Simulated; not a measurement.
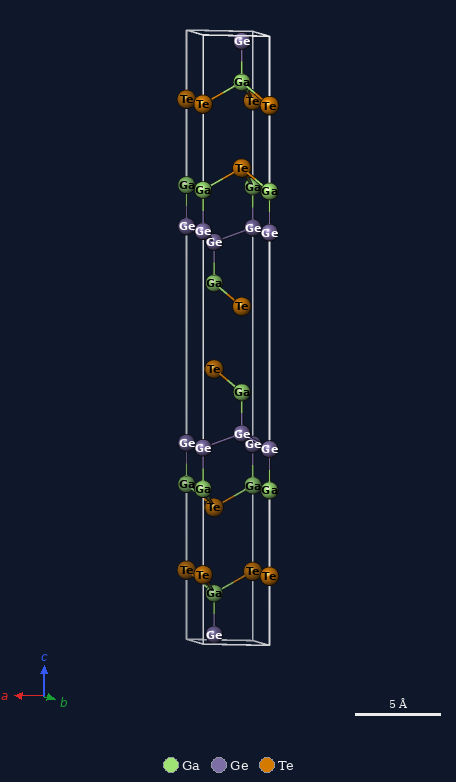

Figure 1. The structure as given in the input (ball-and-stick view of the cell 3 times as large as that of the calculation, set on its symmetry axes, seen at an oblique angle). An atom can appear more than once, as a periodic image. Near neighbours in the periodic cell (some may lie outside the picture): Ga has 1 Ge at 2.44 Å and 3 Te at 2.67 Å; Ge has 1 Ga at 2.44 Å and 3 Ge at 2.48 Å; Te has 3 Ga at 2.67 Å.

GaGeTe: geometry relaxation (part 1 of 2)

System: GaGeTe (6 atoms in the cell).
Method: DFT LDA, scalar-relativistic, plane waves, PAW, no spin polarisation.

The structure derives from a Materials Project entry.

## Input file
```yaml
crystal:
  lattice:
    - [2.0360825463, 1.1755328062, 12.0049082522]
    - [-2.0360825463, 1.1755328062, 12.0049082522]
    - [0.0, -2.3510656124, 12.0049082522]
  atoms:
    - { symbol: Ga, position: [0.25459297, 0.25459297, 0.25459297] }
    - { symbol: Ga, position: [0.74540703, 0.74540703, 0.74540703] }
    - { symbol: Ge, position: [0.32223687, 0.32223687, 0.32223687] }
    - { symbol: Ge, position: [0.67776313, 0.67776313, 0.67776313] }
    - { symbol: Te, position: [0.11363475, 0.11363475, 0.11363475] }
    - { symbol: Te, position: [0.88636525, 0.88636525, 0.88636525] }
basis:
  ecutwfc: 420
kpoints:
  mp_grid: { grid: [12, 12, 12] }
hamiltonian:
  xc: lda
scf:
  occupations: { method: gaussian, width: 0.01 }
output:
  forces: true
  stress: true
  eigenvalues: true
relax:
  adjacent_minimum: "off"
  f_tol: 0.005
  max_steps: 80
  cell: { stress_tol: 0.05 }
```

Machine: 2 threads of Intel Xeon @ 2.50GHz (Skylake/Cascade Lake), 189 GiB of memory available, shared host.

Run as:
```bash
dft run input.yaml --threads 2 --pin off --max-ram 6144MiB --backend cpu --events-out ev --progress --plain --runs-dir out
```

## Log
```
basis.fft_grid_basis auto: the FFT boxes are laid along the combinations [[1, 0, -1], [0, 1, -1], [0, 0, 1]] of the cell's own vectors, 4.072, 4.072 and 12.233 Å long. The dense box has 30×30×90 points. Along the cell's own vectors, as sized, it would have 90×90×90, 9.00 times as many. Of the 12 symmetry operations that the crystal satisfies within crystal.symmetry.tolerance (time reversal apart; of a slab, those that keep its plane) the dense box along the cell's own vectors carries 12, and the one as laid loses 8 of those. basis.fft_grid_basis: typed keeps the cell's own vectors: state it where this run's energies or levels are differenced outside the engine with another run's, or held beside a run that keeps those vectors.
Engine: dft, x86_64-unknown-linux-gnu
Pseudopotentials: kind: paw
Pseudopotential: Ga, paw, valence charge 13, recommended cutoff 420 eV (normal), Ga.paw
Pseudopotential: Ge, paw, valence charge 14, recommended cutoff 420 eV (normal), Ge.paw
Pseudopotential: Te, paw, valence charge 16, recommended cutoff 420 eV (normal), Te.paw
Functional definition: SPW92
  exchange = slater_x
  correlation = pw_c
Crystal: 6 atoms, lattice volume = 172.401 Å³
Basis set: ecut = 420 eV, 3383 PW (Γ), FFT grids on a1−a3, a2−a3, a3
Bands: 52, of which v1, the nominal top of the filled ones, is band 43 counted from 1 (42 counted from 0)
Symmetry: 12 space group operations
Space group: R-3m (ITA 166), of the structure as read, at distance tolerance 5.6e-5 Å
k-points: 189 of 1728
Non-local potential: Ga, projectors of the file, l = 0: 2, l = 1: 2, l = 2: 3, l = 3: 1
Non-local potential: Ge, projectors of the file, l = 0: 2, l = 1: 2, l = 2: 3, l = 3: 1
Non-local potential: Te, projectors of the file, l = 0: 2, l = 1: 2, l = 2: 2, l = 3: 2
PAW form: soft (Blöchl's): semilocal exchange-correlation on the pseudo side does not see the compensation charge
PAW frozen core: Ga, regenerated for the run's functional, and the local potential with it (the file was generated under x = pbe(κ = 0.804, μ = 0.2195149727645171), c = pbe(β = 0.06672455060314922))
PAW frozen core: Ge, regenerated for the run's functional, and the local potential with it (the file was generated under x = pbe(κ = 0.804, μ = 0.2195149727645171), c = pbe(β = 0.06672455060314922))
PAW frozen core: Te, regenerated for the run's functional, and the local potential with it (the file was generated under x = pbe(κ = 0.804, μ = 0.2195149727645171), c = pbe(β = 0.06672455060314922))
PAW one-centre angular grid: Ga, 590 points (default); XC on 64 Gauss nodes
PAW one-centre angular grid: Ge, 590 points (default); XC on 64 Gauss nodes
PAW one-centre angular grid: Te, 590 points (default); XC on 64 Gauss nodes
Initial density: superposition of atomic densities (neutral atoms: chi_scale 0, normalization atom), corrected by the library's trained network
Initial wavefunctions: pseudopotential atomic-orbital guess
Functional: x = slater, c = lda
SCF iter   1: F=—  HF=-29500.944813 eV  |F-HF|=—  |Δ(HF+E_count)|=         —  Δρ=4.95e-3  dr2=2.44e-2  ethr=1.77e-3  ⟨swp⟩=6.6  Hψ=38485  notcnv=0
preconditioner: auto → Resta (q_TF=auto, 2.430 Å⁻¹)  ε∞=3.2  [insulator: Δε(μ)=0.140 eV  Ē_g=12.941 eV  σ=0.010 eV  W_gap=1.00  n_scr=44 (ndim 8)  ℏωp=19.2 eV  f_vac=0.118  D(μ)=0.00/eV (n_scr^D=0)  ε∞_Penn≈3.2]
SCF iter   2: F=—  HF=-29500.935058 eV  |F-HF|=—  |Δ(HF+E_count)|=   9.76e-3  Δρ=2.53e-3  dr2=6.18e-3  ethr=2.83e-5  ⟨swp⟩=3.7  Hψ=20093  notcnv=0  defer=650
SCF iter   3: F=—  HF=-29500.934217 eV  |F-HF|=—  |Δ(HF+E_count)|=   8.41e-4  Δρ=5.35e-4  dr2=3.46e-4  ethr=7.19e-6  ⟨swp⟩=3.3  Hψ=18502  notcnv=0  defer=650
SCF iter   4: F=—  HF=-29500.934111 eV  |F-HF|=—  |Δ(HF+E_count)|=   1.06e-4  Δρ=1.75e-4  dr2=9.18e-5  ethr=4.02e-7  ⟨swp⟩=2.0  Hψ=15730  notcnv=0  defer=650
SCF iter   5: F=—  HF=-29500.934113 eV  |F-HF|=—  |Δ(HF+E_count)|=   2.83e-6  Δρ=6.18e-5  dr2=2.81e-5  ethr=1.07e-7  ⟨swp⟩=3.0  Hψ=17079  notcnv=0  defer=650
SCF iter   6: F=—  HF=-29500.934113 eV  |F-HF|=—  |Δ(HF+E_count)|=   8.32e-7  Δρ=2.27e-5  dr2=1.76e-6  ethr=3.27e-8  ⟨swp⟩=2.0  Hψ=10352  notcnv=0  defer=650
SCF iter   7: F=—  HF=-29500.934113 eV  |F-HF|=—  |Δ(HF+E_count)|=   3.85e-7  Δρ=8.55e-6  dr2=1.66e-7  ethr=2.05e-9  ⟨swp⟩=2.0  Hψ=15415  notcnv=0  defer=650
SCF iter   8: F=-29500.934113 eV  HF=-29500.934113 eV  |F-HF|=2.62e-8  |Δ(HF+E_count)|=   3.19e-9  Δρ=3.99e-6  dr2=1.86e-8  ethr=1.16e-10  ⟨swp⟩=9.9  Hψ=41571  notcnv=0
SCF 1 converged in 8 iterations: F = -29500.934113 eV  dr2 = 1.86e-8
  greatest PAW one-centre occupation: 0.999 electrons in one spin orbital (limit 2), on the Te atom at site 5 (counted from 0), in its partial waves of l = 2
relax step   1: F+E_penalty+E_count = -29500.93411298 eV  Δ(F+E_penalty+E_count) = +0.000e0 eV  max|allowed force component| = 1.296e-1 eV/Å  Δτ_max = 0.0000 Å  P = -2.115 GPa  Ω = 172.401 Å³  (8 SCF iters, dr2 threshold 1.00e-7 eV, accepted)
Crystal: 6 atoms, lattice volume = 159.172 Å³
Basis set: ecut = 420 eV, 3129 PW (Γ), FFT grids on a1−a3, a2−a3, a3
Initial density: handed on by an earlier stage of this run
Initial wavefunctions: those handed on with the density
iter 1 solved again at ethr=1.47e-4 eV; its pass at ethr=3.10e-3 eV (dr2=1.27e-1 eV) is discarded
SCF iter   1: F=—  HF=-29501.026793 eV  |F-HF|=—  |Δ(HF+E_count)|=         —  Δρ=8.01e-3  dr2=1.27e-1  ethr=1.47e-4  ⟨swp⟩=2.2  Hψ=47127  notcnv=0
preconditioner: auto → Resta (q_TF=auto, 2.462 Å⁻¹)  ε∞=3.3  [insulator: Δε(μ)=0.203 eV  Ē_g=13.182 eV  σ=0.010 eV  W_gap=1.00  n_scr=44 (ndim 8)  ℏωp=20.0 eV  f_vac=0.046  D(μ)=0.00/eV (n_scr^D=0)  ε∞_Penn≈3.3]
SCF iter   2: F=—  HF=-29501.004025 eV  |F-HF|=—  |Δ(HF+E_count)|=   2.28e-2  Δρ=4.16e-3  dr2=1.82e-2  ethr=1.47e-4  ⟨swp⟩=3.8  Hψ=16845  notcnv=0  defer=1
SCF iter   3: F=—  HF=-29501.001116 eV  |F-HF|=—  |Δ(HF+E_count)|=   2.91e-3  Δρ=2.00e-3  dr2=4.47e-3  ethr=2.12e-5  ⟨swp⟩=3.0  Hψ=13058  notcnv=0  defer=99
SCF iter   4: F=—  HF=-29501.000415 eV  |F-HF|=—  |Δ(HF+E_count)|=   7.01e-4  Δρ=3.50e-4  dr2=1.73e-4  ethr=5.20e-6  ⟨swp⟩=2.9  Hψ=15980  notcnv=0  defer=103
SCF iter   5: F=—  HF=-29501.000362 eV  |F-HF|=—  |Δ(HF+E_count)|=   5.23e-5  Δρ=1.51e-4  dr2=3.91e-5  ethr=2.02e-7  ⟨swp⟩=2.0  Hψ=16154  notcnv=0  defer=104
SCF iter   6: F=—  HF=-29501.000347 eV  |F-HF|=—  |Δ(HF+E_count)|=   1.48e-5  Δρ=5.83e-5  dr2=7.03e-6  ethr=4.55e-8  ⟨swp⟩=2.0  Hψ=14009  notcnv=0  defer=104
SCF iter   7: F=—  HF=-29501.000349 eV  |F-HF|=—  |Δ(HF+E_count)|=   1.95e-6  Δρ=2.04e-5  dr2=8.68e-7  ethr=8.17e-9  ⟨swp⟩=2.0  Hψ=15909  notcnv=0  defer=104
SCF iter   8: F=-29501.000350 eV  HF=-29501.000350 eV  |F-HF|=6.39e-8  |Δ(HF+E_count)|=   2.28e-7  Δρ=7.94e-6  dr2=1.05e-7  ethr=6.98e-10  ⟨swp⟩=5.9  Hψ=39529  notcnv=0
SCF 2 converged in 8 iterations: F = -29501.000350 eV  dr2 = 1.05e-7
relax step   2: F+E_penalty+E_count = -29501.00034954 eV  Δ(F+E_penalty+E_count) = -6.624e-2 eV  max|allowed force component| = 1.633e-1 eV/Å  Δτ_max = 0.1419 Å  P = +0.406 GPa  Ω = 159.172 Å³  energy of the carried Pulay correction = +2.372e-3 eV  (8 SCF iters, dr2 threshold 6.00e-7 eV, accepted)
Crystal: 6 atoms, lattice volume = 158.856 Å³
iter 1 solved again at ethr=3.34e-6 eV; its pass at ethr=3.10e-3 eV (dr2=2.88e-3 eV) is discarded
SCF iter   1: F=—  HF=-29501.015887 eV  |F-HF|=—  |Δ(HF+E_count)|=         —  Δρ=1.43e-3  dr2=2.86e-3  ethr=3.34e-6  ⟨swp⟩=3.3  Hψ=51536  notcnv=0
preconditioner: auto → Resta (q_TF=auto, 2.463 Å⁻¹)  ε∞=3.3  [insulator: Δε(μ)=0.070 eV  Ē_g=13.123 eV  σ=0.010 eV  W_gap=1.00  n_scr=44 (ndim 8)  ℏωp=20.0 eV  f_vac=0.055  D(μ)=0.00/eV (n_scr^D=0)  ε∞_Penn≈3.3]
SCF iter   2: F=—  HF=-29501.015231 eV  |F-HF|=—  |Δ(HF+E_count)|=   6.56e-4  Δρ=7.34e-4  dr2=5.83e-4  ethr=3.33e-6  ⟨swp⟩=2.5  Hψ=12075  notcnv=0  defer=1
SCF iter   3: F=—  HF=-29501.015120 eV  |F-HF|=—  |Δ(HF+E_count)|=   1.11e-4  Δρ=1.88e-4  dr2=1.56e-4  ethr=6.78e-7  ⟨swp⟩=2.0  Hψ=19420  notcnv=0
SCF iter   4: F=—  HF=-29501.015098 eV  |F-HF|=—  |Δ(HF+E_count)|=   2.20e-5  Δρ=5.72e-5  dr2=8.21e-6  ethr=1.82e-7  ⟨swp⟩=2.0  Hψ=10496  notcnv=0
SCF iter   5: F=—  HF=-29501.015097 eV  |F-HF|=—  |Δ(HF+E_count)|=   4.94e-7  Δρ=1.65e-5  dr2=7.04e-7  ethr=9.55e-9  ⟨swp⟩=2.9  Hψ=14341  notcnv=0
SCF iter   6: F=-29501.015097 eV  HF=-29501.015097 eV  |F-HF|=3.20e-7  |Δ(HF+E_count)|=   7.47e-8  Δρ=1.11e-5  dr2=1.69e-7  ethr=6.98e-10  ⟨swp⟩=7.0  Hψ=42321  notcnv=0
SCF 3 converged in 6 iterations: F = -29501.015097 eV  dr2 = 1.69e-7
relax step   3: F+E_penalty+E_count = -29501.01509697 eV  Δ(F+E_penalty+E_count) = -1.475e-2 eV  max|allowed force component| = 5.116e-3 eV/Å  Δτ_max = 0.0289 Å  P = +0.141 GPa  Ω = 158.856 Å³  energy of the carried Pulay correction = +2.431e-3 eV  (6 SCF iters, dr2 threshold 6.00e-7 eV, accepted)
Crystal: 6 atoms, lattice volume = 158.852 Å³
Basis set: ecut = 420 eV, 3147 PW (Γ), FFT grids on a1−a3, a2−a3, a3
iter 1 solved again at ethr=5.37e-7 eV; its pass at ethr=3.10e-3 eV (dr2=4.62e-4 eV) is discarded
SCF iter   1: F=—  HF=-29501.016012 eV  |F-HF|=—  |Δ(HF+E_count)|=         —  Δρ=8.95e-4  dr2=4.62e-4  ethr=5.37e-7  ⟨swp⟩=3.4  Hψ=49376  notcnv=0
preconditioner: auto → Resta (q_TF=auto, 2.463 Å⁻¹)  ε∞=3.3  [insulator: Δε(μ)=0.018 eV  Ē_g=13.112 eV  σ=0.010 eV  W_gap=0.73  n_scr=44 (ndim 8)  ℏωp=20.0 eV  f_vac=0.055  D(μ)=0.13/eV (n_scr^D=0)  ε∞_Penn≈3.3]
SCF iter   2: F=—  HF=-29501.015936 eV  |F-HF|=—  |Δ(HF+E_count)|=   7.62e-5  Δρ=4.51e-4  dr2=1.14e-4  ethr=5.37e-7  ⟨swp⟩=1.2  Hψ=9926  notcnv=0
SCF iter   3: F=—  HF=-29501.015920 eV  |F-HF|=—  |Δ(HF+E_count)|=   1.57e-5  Δρ=7.85e-5  dr2=2.15e-5  ethr=1.33e-7  ⟨swp⟩=2.0  Hψ=13418  notcnv=0
SCF iter   4: F=—  HF=-29501.015916 eV  |F-HF|=—  |Δ(HF+E_count)|=   3.69e-6  Δρ=2.03e-5  dr2=1.05e-6  ethr=2.50e-8  ⟨swp⟩=2.0  Hψ=14173  notcnv=0
SCF iter   5: F=-29501.015916 eV  HF=-29501.015916 eV  |F-HF|=4.71e-8  |Δ(HF+E_count)|=   8.59e-8  Δρ=7.63e-6  dr2=1.35e-7  ethr=1.95e-10  ⟨swp⟩=7.0  Hψ=46568  notcnv=0
SCF 4 converged in 5 iterations: F = -29501.015916 eV  dr2 = 1.35e-7
relax step   4: F+E_penalty+E_count = -29501.01591627 eV  Δ(F+E_penalty+E_count) = -8.193e-4 eV  max|allowed force component| = 1.928e-2 eV/Å  Δτ_max = 0.0129 Å  P = +0.025 GPa  Ω = 158.852 Å³  energy of the carried Pulay correction = +2.432e-3 eV  (5 SCF iters, dr2 threshold 1.68e-7 eV, accepted)
Crystal: 6 atoms, lattice volume = 159.061 Å³
iter 1 solved again at ethr=7.49e-8 eV; its pass at ethr=3.10e-3 eV (dr2=6.44e-5 eV) is discarded
SCF iter   1: F=—  HF=-29501.015950 eV  |F-HF|=—  |Δ(HF+E_count)|=         —  Δρ=3.05e-4  dr2=6.39e-5  ethr=7.49e-8  ⟨swp⟩=3.0  Hψ=43198  notcnv=0
preconditioner: auto → Resta (q_TF=auto, 2.463 Å⁻¹)  ε∞=3.3  [insulator: Δε(μ)=0.031 eV  Ē_g=13.105 eV  σ=0.010 eV  W_gap=0.96  n_scr=44 (ndim 8)  ℏωp=20.0 eV  f_vac=0.055  D(μ)=0.03/eV (n_scr^D=0)  ε∞_Penn≈3.3]
SCF iter   2: F=—  HF=-29501.015943 eV  |F-HF|=—  |Δ(HF+E_count)|=   6.79e-6  Δρ=1.60e-4  dr2=1.50e-5  ethr=7.43e-8  ⟨swp⟩=1.5  Hψ=10163  notcnv=0
SCF iter   3: F=—  HF=-29501.015937 eV  |F-HF|=—  |Δ(HF+E_count)|=   6.15e-6  Δρ=4.07e-5  dr2=4.03e-6  ethr=1.74e-8  ⟨swp⟩=2.2  Hψ=12230  notcnv=0
SCF iter   4: F=—  HF=-29501.015936 eV  |F-HF|=—  |Δ(HF+E_count)|=   5.73e-7  Δρ=7.77e-6  dr2=8.93e-8  ethr=4.68e-9  ⟨swp⟩=2.5  Hψ=13964  notcnv=0
SCF iter   5: F=—  HF=-29501.015936 eV  |F-HF|=—  |Δ(HF+E_count)|=   3.67e-9  Δρ=4.03e-6  dr2=2.20e-8  ethr=2.70e-11  ⟨swp⟩=6.6  Hψ=44552  notcnv=0
SCF iter   6: F=-29501.015936 eV  HF=-29501.015936 eV  |F-HF|=5.02e-10  |Δ(HF+E_count)|=   1.60e-8  Δρ=1.30e-6  dr2=3.22e-9  ethr=2.56e-11  ⟨swp⟩=5.0  Hψ=33067  notcnv=0
SCF 5 converged in 6 iterations: F = -29501.015936 eV  dr2 = 3.22e-9
relax step   5: F+E_penalty+E_count = -29501.01593604 eV  Δ(F+E_penalty+E_count) = -1.977e-5 eV  max|allowed force component| = 3.615e-3 eV/Å  Δτ_max = 0.0047 Å  P = -0.022 GPa  Ω = 159.061 Å³  energy of the carried Pulay correction = +2.393e-3 eV  (6 SCF iters, dr2 threshold 2.32e-8 eV, accepted)
Initial wavefunctions: pseudopotential atomic-orbital guess (no wavefunctions were taken with the density)
iter 1 solved again at ethr=2.96e-7 eV; its pass at ethr=3.10e-3 eV (dr2=2.54e-4 eV) is discarded
SCF iter   1: F=—  HF=-29501.013598 eV  |F-HF|=—  |Δ(HF+E_count)|=         —  Δρ=7.44e-5  dr2=1.84e-6  ethr=2.96e-7  ⟨swp⟩=3.8  Hψ=63479  notcnv=0
preconditioner: auto → Resta (q_TF=auto, 2.463 Å⁻¹)  ε∞=3.3  [insulator: Δε(μ)=0.031 eV  Ē_g=13.106 eV  σ=0.010 eV  W_gap=0.96  n_scr=44 (ndim 8)  ℏωp=20.0 eV  f_vac=0.054  D(μ)=0.03/eV (n_scr^D=0)  ε∞_Penn≈3.3]
SCF iter   2: F=—  HF=-29501.013595 eV  |F-HF|=—  |Δ(HF+E_count)|=   2.34e-6  Δρ=5.49e-5  dr2=1.80e-6  ethr=2.14e-9  ⟨swp⟩=2.0  Hψ=17955  notcnv=0
SCF iter   3: F=—  HF=-29501.013595 eV  |F-HF|=—  |Δ(HF+E_count)|=   5.65e-8  Δρ=1.26e-5  dr2=1.04e-7  ethr=2.09e-9  ⟨swp⟩=2.7  Hψ=17119  notcnv=0
SCF iter   4: F=—  HF=-29501.013595 eV  |F-HF|=—  |Δ(HF+E_count)|=   1.57e-7  Δρ=3.02e-6  dr2=2.23e-8  ethr=1.21e-10  ⟨swp⟩=2.0  Hψ=16065  notcnv=0
SCF iter   5: F=—  HF=-29501.013595 eV  |F-HF|=—  |Δ(HF+E_count)|=   6.73e-9  Δρ=1.15e-6  dr2=1.18e-9  ethr=2.60e-11  ⟨swp⟩=2.1  Hψ=15612  notcnv=0
SCF iter   6: F=—  HF=-29501.013595 eV  |F-HF|=—  |Δ(HF+E_count)|=   1.35e-9  Δρ=4.06e-7  dr2=1.11e-10  ethr=1.37e-12  ⟨swp⟩=2.0  Hψ=15781  notcnv=0
SCF iter   7: F=-29501.013595 eV  HF=-29501.013595 eV  |F-HF|=3.64e-12  |Δ(HF+E_count)|=  1.53e-10  Δρ=5.35e-8  dr2=5.10e-12  ethr=1.00e-12  ⟨swp⟩=4.5  Hψ=33440  notcnv=0
SCF 6 converged in 7 iterations: F = -29501.013595 eV  dr2 = 5.10e-12
relax step   6: F+E_penalty+E_count = -29501.01359504 eV  Δ(F+E_penalty+E_count) = +2.341e-3 eV  max|allowed force component| = 3.557e-3 eV/Å  Δτ_max = 0.0000 Å  P = -0.023 GPa  Ω = 159.061 Å³  stress off target by 2.40e-2 GPa  SCF on the basis re-selected at this cell (its energy is not comparable with the rows above)  (7 SCF iters)
```

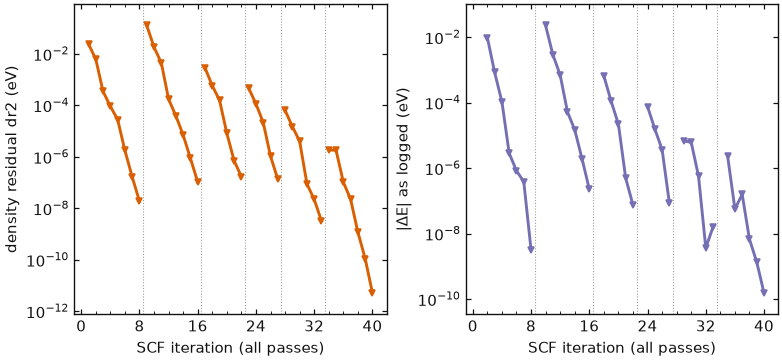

Figure 2. Convergence of the self-consistent field: density residual dr2 and size of the energy change against the SCF iteration. The dotted lines part the SCF passes of the relaxation: geometry steps, rejected trials and re-solves on a re-selected basis. The 6 passes take 5 to 8 iterations each, 40 in all.

Run time: the LDA cell relaxation behind this (6 atoms in its input) took 11 min of wall time on 2 threads of Intel Xeon at 2.5 GHz (Skylake/Cascade Lake). The machine was shared, so the time is rough. The program was a development build.
